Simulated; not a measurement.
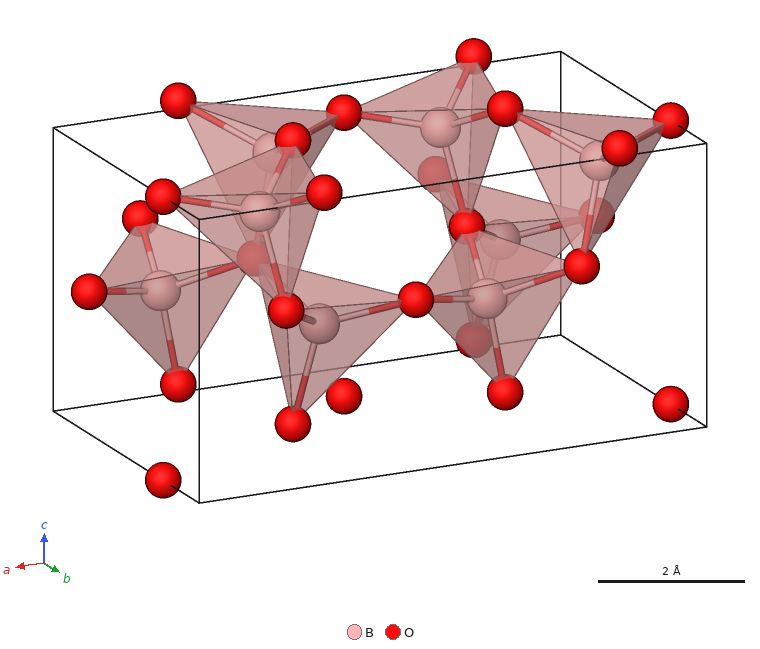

**Figure 1.** The structure as given in the input (polyhedral view of the cell 2 times as large as that of the calculation, set on its symmetry axes, seen at an oblique angle; polyhedra are completed across the faces of the cell).

**Field-gradient calculation, with input and output: B₂O₃**

- system: B₂O₃ (10 atoms in the cell)
- method: DFT LDA, scalar-relativistic, plane waves, PAW, no spin polarisation

The structure derives from an entry of the Crystallography Open Database. It belongs to a series of runs on one base structure; here: field gradients and polarisation.

Input file
```yaml
crystal:
  lattice:
    - [3.8839051227, -2.2884693456, 0.0]
    - [3.8839051227, 2.2884693456, 0.0]
    - [0.0, 0.0, 4.0973765638]
  atoms:
    - { symbol: B, position: [0.9942948859, 0.6753288054, 0.5676728383] }
    - { symbol: B, position: [0.0057051141, 0.3246711946, 0.0676728383] }
    - { symbol: B, position: [0.6753288054, 0.9942948859, 0.0676728383] }
    - { symbol: B, position: [0.3246711946, 0.0057051141, 0.5676728383] }
    - { symbol: O, position: [0.2461518334, 0.7538481666, 0.4991923765] }
    - { symbol: O, position: [0.7538481666, 0.2461518334, -0.0008076235] }
    - { symbol: O, position: [0.0784562203, 0.3393872627, 0.4190309734] }
    - { symbol: O, position: [0.9215437797, 0.6606127373, 0.9190309734] }
    - { symbol: O, position: [0.3393872627, 0.0784562203, 0.9190309734] }
    - { symbol: O, position: [0.6606127373, 0.9215437797, 0.4190309734] }
basis:
  ecutwfc: 420
kpoints:
  mp_grid: { grid: [6, 6, 6] }
hamiltonian:
  xc: lda
scf:
  occupations: { method: fixed }
output:
  forces: true
  stress: true
  eigenvalues: true
  efg: {}
  polarization: {}
checkpoint:
  read: start.run
  write: ck
  compress: false
  write_wavefunctions: false
  write_every: 100000
```

Run on 2 threads of Intel Xeon @ 2.50GHz (Skylake/Cascade Lake), 189 GiB of memory available, shared host.

Launch command:
```bash
dft run input.yaml --threads 2 --pin off --max-ram 6144MiB --backend cpu --events-out ev --progress --plain --runs-dir out
```

Output
```
Engine: dft, x86_64-unknown-linux-gnu
Pseudopotentials: kind: paw
Pseudopotential: B, paw, valence charge 3, recommended cutoff 420 eV (normal), B.paw
Pseudopotential: O, paw, valence charge 6, recommended cutoff 420 eV (normal), O.paw
Functional definition: SPW92
  exchange = slater_x
  correlation = pw_c
Crystal: 10 atoms, lattice volume = 72.837 Å³
Basis set: ecut = 420 eV, 1427 PW (Γ)
Bands: 34, of which v1, the nominal top of the filled ones, is band 24 counted from 1 (23 counted from 0)
Symmetry: 4 space group operations
Space group: Cmc21 (ITA 36), of the structure as read, at distance tolerance 4.2e-5 Å
k-points: 52 of 216 (time reversal used)
Non-local potential: B, projectors of the file, l = 0: 2, l = 1: 2, l = 2: 1
Non-local potential: O, projectors of the file, l = 0: 2, l = 1: 2, l = 2: 1
PAW form: soft (Blöchl's): semilocal exchange-correlation on the pseudo side does not see the compensation charge
PAW frozen core: B, regenerated for the run's functional, and the local potential with it (the file was generated under x = pbe(κ = 0.804, μ = 0.2195149727645171), c = pbe(β = 0.06672455060314922))
PAW frozen core: O, regenerated for the run's functional, and the local potential with it (the file was generated under x = pbe(κ = 0.804, μ = 0.2195149727645171), c = pbe(β = 0.06672455060314922))
PAW one-centre angular grid: B, 110 points (default); XC on 64 Gauss nodes
PAW one-centre angular grid: O, 110 points (default); XC on 64 Gauss nodes
Initial density: read from a saved state, or passed on in memory by an earlier SCF of this step, an earlier step, the calling program or the single point that the run made first
Initial wavefunctions: pseudopotential atomic-orbital guess
Functional: x = slater, c = lda
iter 1 solved again at ethr=7.36e-8 eV; its pass at ethr=3.10e-3 eV (dr2=3.53e-5 eV) is discarded
SCF iter   1: F=—  HF=-3940.542372 eV  |F-HF|=—  |Δ(HF+E_count)|=         —  Δρ=5.61e-7  dr2=9.13e-11  ethr=7.36e-8  ⟨swp⟩=3.2  Hψ=11519  notcnv=0  defer=415
eigensolver tolerance schedule: the retry pair's looser diagonalisation over-reported the residual by 386718.56 of it (diagonalisation noise at an unbounded share of the residual, at the tolerance the schedule requests for it); recorded, not acted on — ethr = c·dr2/N_el stays at c = 1.0e-1
preconditioner: auto → Resta (q_TF=auto, 2.545 Å⁻¹)  ε∞=3.4  [insulator: Δε(μ)=8.591 eV  Ē_g=19.546 eV  n_scr=20 (ndim 8)  ℏωp=30.1 eV  f_vac=0.031  ε∞_Penn≈3.4]
SCF iter   2: F=-3940.542372 eV  HF=-3940.542372 eV  |F-HF|=3.00e-11  |Δ(HF+E_count)|=   2.31e-8  Δρ=3.43e-7  dr2=4.34e-11  ethr=1.00e-12  ⟨swp⟩=13.1  Hψ=9536  notcnv=0
SCF 1 converged in 2 iterations: F = -3940.542372 eV  dr2 = 4.34e-11
  greatest PAW one-centre occupation: 0.858 electrons in one spin orbital (limit 2), on the O atom at site 5 (counted from 0), in its partial waves of l = 0
NSCF: frozen V_eff on 55 k-points
SCF converged after 2 iterations
Free energy (F): -3940.542372 eV
Harris-Foulkes:  -3940.542372 eV  (|F-HF|=3.00e-11)
Internal energy: -3940.542372 eV  (E = F + TS)
E sigma→0 (E₀):  -3940.542372 eV
Fermi energy:    5.944553 eV
--- Per-component energies (eV) ---
  E_band       = -109.260246
  E_kinetic    = 1264.322544
  E_local      = -2407.422925  (includes V_loc(G=0)·N_el)
  E_nonlocal   = 349.076649
  E_hartree    = 819.421836
  E_xc         = -562.920769
  E_vxc        = -711.868920  (∫ρ·V_xc dr)
  E_paw        = -1180.859582  (= ΣΔE_a)
  E_vpaw       = -242.227384  (= ΣTr[D̂ρ^β])
  E_aug_tail   = 0.016037  (compensation charges beyond the density's cutoff)
  E_ewald      = -2222.941029
  E_core_change = 0.764866  (= ΣΔE_core)
  E_smearing   = -0.000000  (= −TS)
  E_closure    = 0.000000  (closes the sum)
  Σ components = -3940.542372   (vs F -3940.542372, Δ=0.00e0)
--- Forces (eV/Å), atoms counted from 1 ---
  atom   1  B     -0.00016153     0.00015318    -0.00044350
  atom   2  B      0.00016153    -0.00015318    -0.00044350
  atom   3  B     -0.00016153    -0.00015318    -0.00044350
  atom   4  B      0.00016153     0.00015318    -0.00044350
  atom   5  O      0.00000000    -0.00025023     0.00019943
  atom   6  O     -0.00000000     0.00025023     0.00019943
  atom   7  O     -0.00004678    -0.00000879     0.00034374
  atom   8  O      0.00004678     0.00000879     0.00034374
  atom   9  O     -0.00004678     0.00000879     0.00034374
  atom  10  O      0.00004678    -0.00000879     0.00034374
  max |Σ_I F_I| component: 1.55e-7 eV/Å
--- Stress (GPa, compression-positive) ---
       -0.000001       0.000000       0.000000
        0.000000      -0.001513       0.000000
        0.000000       0.000000       0.001400
  P = ⅓ Tr σ = -0.0000 GPa (-0.000 kbar)
--- PAW observables at the nuclei: V_zz in 10²¹ V/m², potentials from the cell's mean, atoms counted from 1 ---
  atom   1  B  V_zz =    -1.011896   η = 0.1945   by run symmetry: allowed
            electrostatic potential = -322.008275 V   contact ρ = none
  atom   2  B  V_zz =    -1.011896   η = 0.1945   by run symmetry: allowed
            electrostatic potential = -322.008275 V   contact ρ = none
  atom   3  B  V_zz =    -1.011896   η = 0.1945   by run symmetry: allowed
            electrostatic potential = -322.008275 V   contact ρ = none
  atom   4  B  V_zz =    -1.011896   η = 0.1945   by run symmetry: allowed
            electrostatic potential = -322.008275 V   contact ρ = none
  atom   5  O  V_zz =   +11.166696   η = 0.1779   by run symmetry: allowed
            electrostatic potential = -622.293436 V   contact ρ = none
  atom   6  O  V_zz =   +11.166696   η = 0.1779   by run symmetry: allowed
            electrostatic potential = -622.293436 V   contact ρ = none
  atom   7  O  V_zz =   -13.253158   η = 0.0471   by run symmetry: allowed
            electrostatic potential = -620.540163 V   contact ρ = none
  atom   8  O  V_zz =   -13.253158   η = 0.0471   by run symmetry: allowed
            electrostatic potential = -620.540163 V   contact ρ = none
  atom   9  O  V_zz =   -13.253158   η = 0.0471   by run symmetry: allowed
            electrostatic potential = -620.540163 V   contact ρ = none
  atom  10  O  V_zz =   -13.253158   η = 0.0471   by run symmetry: allowed
            electrostatic potential = -620.540163 V   contact ρ = none
--- Band table (eV; the first three rows and the last of 52) ---
  k-point 0: bands = ["-16.1685", "-13.0503", "-12.9421", "-12.6989", "-11.7379", "-11.6375", "-4.2400", "-3.7406", "-3.5734", "-2.1948", "-1.6497", "-1.0145", "0.0792", "0.1327", "0.9724", "1.7720", "4.0386", "4.0468", "4.3895", "4.4398", "4.4604", "5.2752", "5.5960", "5.6634", "14.5360", "14.9637", "15.4822", "16.4880", "16.6518", "17.8841", "18.3885", "18.6885", "19.0502", "19.2309"]
  k-point 1: bands = ["-16.0256", "-13.4011", "-12.9078", "-12.6953", "-11.6787", "-11.6272", "-3.9825", "-3.9280", "-3.7256", "-2.1310", "-1.5445", "-0.6981", "0.1027", "0.5228", "0.7112", "1.5762", "3.6886", "4.0944", "4.3302", "4.3573", "4.8304", "4.9330", "5.6505", "5.7198", "14.9937", "15.2182", "15.7079", "16.3115", "16.6371", "17.6885", "17.8632", "18.6354", "18.8516", "19.0736"]
  k-point 2: bands = ["-15.6081", "-14.1569", "-12.8256", "-12.7005", "-11.6120", "-11.6051", "-4.4345", "-4.4159", "-2.4399", "-1.8438", "-1.2659", "-0.8488", "0.1679", "0.7012", "0.9202", "1.1358", "3.2744", "3.5617", "4.2129", "4.3111", "4.8893", "5.1745", "5.7034", "5.8999", "15.4257", "15.4512", "15.8593", "16.0115", "16.9570", "17.5363", "17.7635", "18.0901", "18.7450", "18.8627"]
  k-point 51: bands = ["-14.5573", "-14.5573", "-13.0168", "-13.0168", "-12.1350", "-12.1350", "-3.7797", "-3.7797", "-1.5722", "-1.5722", "-0.0536", "-0.0536", "-0.0314", "-0.0314", "0.7226", "0.7226", "2.7364", "2.7364", "4.3043", "4.3043", "4.5903", "4.5903", "5.3825", "5.3825", "15.3370", "15.3370", "15.5609", "15.5609", "17.8698", "17.8698", "17.9807", "17.9807", "19.6271", "19.6271"]
--- Formal polarisation (Berry phase): one branch of a lattice of values; only differences between neighbouring runs are physical ---
  axis  mesh            electronic          ionic      p = total  spread (rad)  least overlap  resolved gap  δp at fixed H ≤   (phases in cycles; p mod 1; gap in eV; gap and δp judge the states as solved, not the mesh's step, its correction or the SCF's stop)
  b1    6×6×6          -0.00000000    24.00000000    24.00000000      0.004543         0.9714        8.8725           2.1e-6
  b2    6×6×6           0.00000000    24.00000000    24.00000000      0.004543         0.9714        8.8725           2.1e-6
  b3    6×6×6           0.56405104    22.85912594    23.42317698      0.059032         0.9678        8.8725           2.0e-6
  quantum along a1:   0.06189159 e/Å² =    99.161254 µC/cm²
  quantum along a2:   0.06189159 e/Å² =    99.161254 µC/cm²
  quantum along a3:   0.05625437 e/Å² =    90.129443 µC/cm²
  P = (  2.55953023,   0.00000000,   1.31765615) e/Å² = ( 4100.819529,     0.000000,  2111.117891) µC/cm²  (mod the quanta)
```

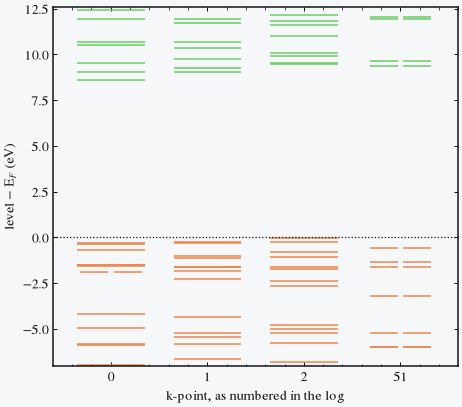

**Figure 2.** Kohn–Sham levels near the Fermi level (dotted) at the few k-points that the log prints; levels within 0.02 eV of each other stand side by side. Among these points the highest filled and lowest empty levels are 8.64 eV apart; the gap on the full mesh, 8.59 eV, has an edge at a point that isn't printed.

Summary

| quantity | value |
| --- | --- |
| outcome | converged |
| space group (tolerance 0.01 Å) | Cmc2₁ (36) |
| electrons treated | 48 |
| free energy | −3940.5424 eV |
| Fermi energy | 5.945 eV |
| gap on the k-point mesh | 8.59 eV |
| pressure | 0.00 GPa |
| field gradient V_zz (10²¹ V/m²) | B −1.01, B −1.01, B −1.01, B −1.01, O 11.17, O 11.17, O −13.25, O −13.25 (the first 8 of 10 sites) |
| largest force (length of the vector) | under 0.001 eV/Å |
| wall time | 24 s (CPU time 45 s) |
| peak memory | 0.46 GiB |
